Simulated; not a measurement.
# How the magnetic order of GdAlCu₄ melts

GdAlCu₄ (space group P6̄m2, No. 187), a = 5.143 Å and c = 4.017 Å. Classical Heisenberg spins (640 of them), simulated by Monte Carlo with exchange couplings computed with PBEsol with a Hubbard term (U − J = 6.0 eV on Gd, a chosen value on which the result depends).

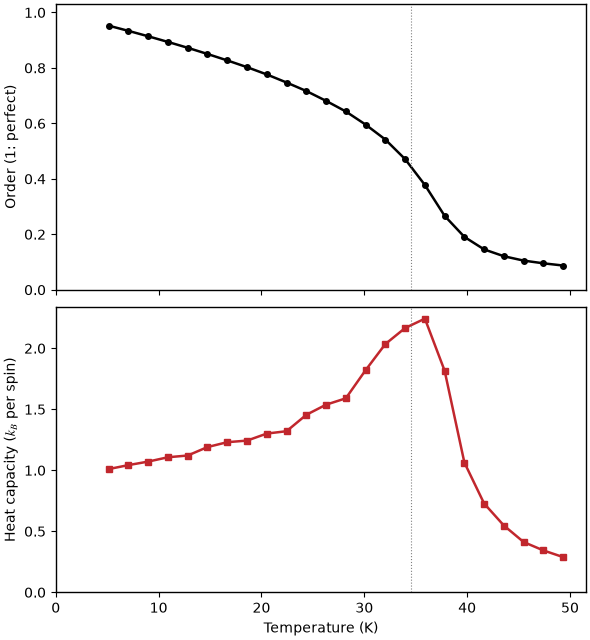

The heat capacity peaks near 35 K, where the ferromagnetic order breaks down. Mean-field theory with the same couplings puts the transition at 47 K, about 40 % higher, because it leaves out the fluctuations of neighbouring spins. Couplings and temperature belong to the order that was computed; the real material may order differently. Above the peak a little order remains because the simulated piece of crystal is finite, and the scatter of the points is statistical. Towards low temperature the heat capacity tends to one k_B per spin, not to zero: the spins are classical vectors.

Whether GdAlCu₄ takes this structure at room conditions isn't tested here.

Measured cost: 10 min on 4 threads of Arm Neoverse V1, shared host (SCF, exchange couplings and bands, from a saved state, PBEsol+U, spin-polarised, GdAlCu4, 6 atoms, k-mesh 8×8×8, cutoff 420 eV). The earlier runs whose files it reads are not counted.
